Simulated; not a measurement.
# Which axis? Three views of CsSnI₃

CsSnI₃, tetragonal, space group I4/mcm (No. 140); a = 8.543 Å and c = 12.415 Å. This is the relaxed structure, by PBEsol.

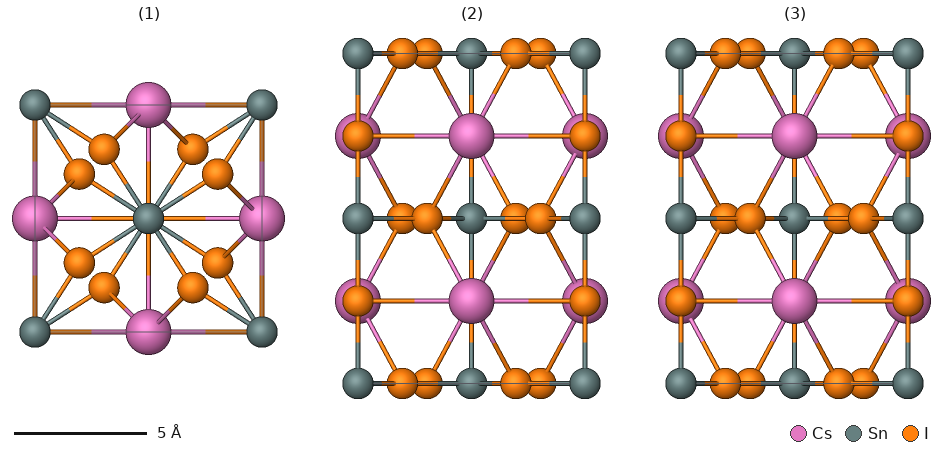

**Which panel looks down c?** Panel (1). Down c the outline of a tetragonal cell is a square, 8.54 Å on a side. The other two show rectangles of 8.54 by 12.42 Å.

Atoms that lie behind one another merge in such a view: the 45 balls drawn show at 27 places down a, 27 places down b and 17 places down c.

Measured cost: 2.2 min on 4 threads of Arm Neoverse V2, shared host (cell relaxation, PBEsol, CsSnI3, 10 atoms, k-mesh 6×6×6, cutoff 420 eV).
